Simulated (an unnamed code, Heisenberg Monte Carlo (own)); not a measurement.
**Two sublattices by hand: the ordering temperature of Fe2As**

Fe2As holds two kinds of magnetic site. Work out the mean-field ordering temperature by hand from the computed couplings, and check the program's value.

Main program and level: unnamed code; PBEsol; plane-wave spin-polarised DFT, collinear, default PAW files, exchange couplings from one run's states.

Experimental background.

“Spin Ordering in LaOFeAs and Its Suppression in Superconductor LaO0.89F0.11FeAs Probed by M"ossbauer Spectroscopy” (2008, arxiv:0805.0041) quotes from earlier work for Fe2As (earlier literature sample): ordering temperature (Neel temperature) 353 K [literature value quoted for comparison].

The database entry behind the starting cell is an old determination (1935), so it need not match the best structure at ambient conditions.

In doubt: couplings from runs with rigid moments are approximate, which bears on exchange couplings and what follows from them.

### 1. Set-up

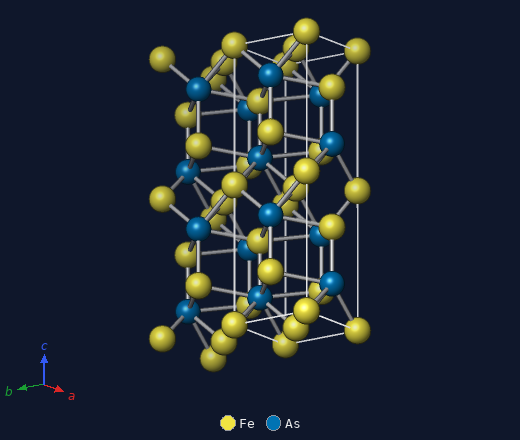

The starting structure, seen from a free direction (iron yellow, arsenic blue). 1×2×1 cells are drawn. Some periodic images of atoms are drawn too.

### 2. The couplings

File input.yaml:

```yaml
crystal:
  lattice:
    - [3.627, 0.0, 0.0]
    - [0.0, 3.627, 0.0]
    - [0.0, 0.0, 11.946]
  atoms:
    - { symbol: Fe, position: [0.0, 0.0, 0.0], spin: -1.3 }
    - { symbol: Fe, position: [0.0, 0.0, 0.5], spin: 1.3 }
    - { symbol: Fe, position: [0.5, 0.5, 0.0], spin: -1.3 }
    - { symbol: Fe, position: [0.5, 0.5, 0.5], spin: 1.3 }
    - { symbol: Fe, position: [0.0, 0.5, 0.165], spin: -2.2 }
    - { symbol: Fe, position: [0.0, 0.5, 0.665], spin: 2.2 }
    - { symbol: Fe, position: [0.5, 0.0, 0.335], spin: 2.2 }
    - { symbol: Fe, position: [0.5, 0.0, 0.835], spin: -2.2 }
    - { symbol: As, position: [0.0, 0.5, 0.3675] }
    - { symbol: As, position: [0.0, 0.5, 0.8675] }
    - { symbol: As, position: [0.5, 0.0, 0.1325] }
    - { symbol: As, position: [0.5, 0.0, 0.6325] }
magnetization:
  spin_polarized: true
kpoints:
  mp_grid: { grid: [10, 10, 3] }
  band_path:
    path:
      - [0.0, 0.0, 0.0]
      - [0.0, 0.5, 0.0]
      - [0.5, 0.5, 0.0]
      - [0.0, 0.0, 0.0]
      - [0.0, 0.0, 0.5]
      - [0.0, 0.5, 0.5]
      - [0.5, 0.5, 0.5]
    npoints: 11
hamiltonian:
  xc: pbesol
scf:
  occupations: { method: fermi_dirac, width: 0.15 }
  lower_state_search: "off"
output:
  write_bands: true
  eigenstates:
    nscf_kmesh: { grid: [10, 10, 3] }
    top_band: c188
    exchange_couplings: { magnetic: [{ species: Fe }], moments: rigid }
checkpoint:
  read: ground.run
```

On the command line:

```sh
$ dft run input.yaml --threads 4 --pin off --max-ram 8192MiB --backend cpu --events-out ev --progress --plain --runs-dir out
```

Numbers of over 12 decimals in the logs are rounded to 6 here.

What it wrote:

```text
[...]
k-point 0 ↑: bands = [... 90 lower, 16.8524, 16.9813, 16.9813, 17.0342, 17.1115, 17.1115, 17.4872, 18.0212, ... 26 higher]
  k-point 1 ↑: bands = [... 90 lower, 16.6649, 16.6649, 16.8532, 17.0336, 17.4872, 17.5515, 17.5515, 18.0209, ... 26 higher]
  k-point 2 ↑: bands = [... 90 lower, 16.8782, 16.8938, 17.0641, 17.0711, 17.1756, 17.2699, 17.4510, 18.0038, ... 26 higher]
  k-point 71 ↓: bands = [... 90 lower, 16.6524, 16.6524, 17.0392, 17.0392, 17.1267, 17.1267, 17.5122, 17.5122, ... 26 higher]
[key lines of the parts left out:]
SCF converged after 3 iterations
Magnetization: -0.0000 μB (94.0000 up, 94.0000 down)
Free energy (F): -54844.479391 eV
Fermi energy:    17.185974 eV
```

Wall time 15 min (4 threads of Arm Neoverse V1, shared host); peak memory 3.8 GiB; 62 min of CPU time.

This run about the antiferromagnetic state, at rigid moments, gave the couplings below, with E = −Σ J_ij e_i·e_j over ordered pairs of unit vectors. The magnetic atoms fall into two kinds: Fe(A) (Fe1, Fe2, Fe3 and Fe4) and Fe(B) (Fe5, Fe6, Fe7 and Fe8). For one atom of each kind the table lists the shells whose term z × |J| reaches 10 % of the larger total from either end (a cut chosen so that the result stays within 4 % of the full sum); s is +1 for parallel and −1 for opposed moments in this state.

| from | to | distance (Å) | z | s | J (meV) | z s J (meV) |
| --- | --- | --- | --- | --- | --- | --- |
| Fe(A) | Fe(A) | 2.56 | 4 | +1 | 8.19 | 32.8 |
| Fe(A) | Fe(A) | 3.63 | 4 | +1 | -1.94 | -7.76 |
| Fe(A) | Fe(A) | 5.13 | 4 | +1 | -2.84 | -11.4 |
| Fe(A) | Fe(B) | 2.68 | 4 | +1 | 6.06 | 24.2 |
| Fe(A) | Fe(B) | 4.39 | 4 | -1 | -2.92 | 11.7 |
| Fe(A) | Fe(B) | 4.51 | 8 | +1 | 0.947 | 7.58 |
| Fe(B) | Fe(A) | 2.68 | 4 | +1 | 6.06 | 24.2 |
| Fe(B) | Fe(A) | 4.39 | 4 | -1 | -2.92 | 11.7 |
| Fe(B) | Fe(A) | 4.51 | 8 | +1 | 0.947 | 7.58 |
| Fe(B) | Fe(B) | 4.70 | 4 | +1 | 7.29 | 29.2 |

### 3. The molecular fields

Let m_A and m_B be the thermal means along each atom's own direction. Each pair counts twice, so an atom of kind a feels h_a = 2 Σ_b M_ab m_b, with M_ab the sum of z s J from a to the atoms of kind b. For classical unit spins m_a ≈ h_a/(3 k_BT) near the transition, so order sets in where k_BT = (2/3) λ, with λ the largest eigenvalue of M.

| M (meV) | to Fe(A) | to Fe(B) |
| --- | --- | --- |
| from Fe(A) | 13.64 | 43.50 |
| from Fe(B) | 43.50 | 29.16 |

λ = (M_AA + M_BB)/2 + √[((M_AA − M_BB)/2)² + M_AB M_BA] = 21.4 + √[(-7.76)² + 1892] = 65.6 meV, so T = 2 × 65.58 / (3 × 0.08617) = 507 K. The program, with all shells, gives 513 K.

### 4. Results

- largest eigenvalue of M: 65.6 meV
- mean-field temperature by hand: 507 K
- mean-field temperature of the program: 513 K

What this shows: The 2 × 2 matrix gives a mean-field temperature of 507 K, 1.1 % from the program's value. The eigenvector has m_B/m_A = 1.2: just below the transition Fe(B) carries the larger order. With fluctuations the other estimates are 366 K by Tyablikov, 375 K by Monte Carlo (own code), smoothed heat-capacity peak and 410 K by its susceptibility peak.

Caveats: On simple test lattices, Monte Carlo cells of this size put the heat-capacity peak about 5 % under the transition. The temperatures are classical; quantum spins would order higher and widen every miss. Couplings at another state differ pair by pair by 29 % of their summed size (both at rigid moments), so a Heisenberg model is only rough here. This exercise is set only for crystals whose listed pairs give the program's mean-field value within 4 %, so that agreement is no test of the method. Temperatures are for classical spins of fixed length. Couplings at rigid moments can miss size and sign. Moments collapsed or turned in other starts, so a Heisenberg model is a rough guide here. The cell is a database entry; whether it is the phase that this substance takes at low temperature was not checked, so the results belong to this structure alone. The program's own search for lower states was off in the run that this rests on.

Calculation against experiment:

| quantity | measured | mean field, by hand | Tyablikov | Monte Carlo (own code), smoothed heat-capacity peak | its susceptibility peak |
| --- | --- | --- | --- | --- | --- |
| ordering temperature (K) | 353 | 507 (+43.7 %) | 366 (+3.7 %) | 375 (+6.3 %) | 410 (+16.2 %) |

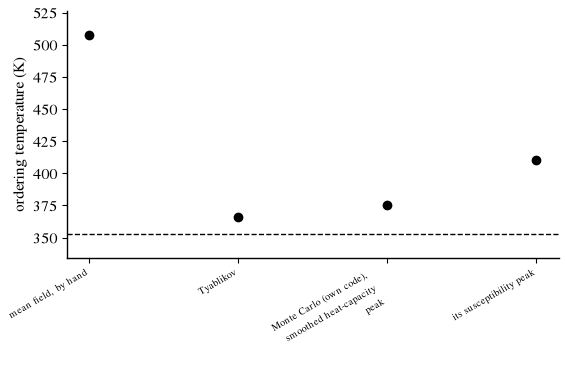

The ordering temperature by level; the dashed line is the measured value.

Measured values from arxiv:0805.0041 (2008).

How well it matches: For the ordering temperature, of the levels listed nearest comes Tyablikov (+3.7 %) and farthest mean field, by hand (+43.7 %). No cell relaxation is part of this session.

[Logs and program files are shortened in this print: banners, set-up blocks, solver, clock and traceback lines can be left out without a mark of their own.]

[Logs are printed without paths, hosts, clocks, repeated set-up lines and the standing remarks that a program may print on its own settings, such as how far it seeks lower states.]

[Hosts, paths, dates, database ids (printed as entryN), source tags and the programs' standing remarks are cut or masked in the printed files.]

[Where a cell is said to come from a database of computed structures, the database is the Materials Project.]
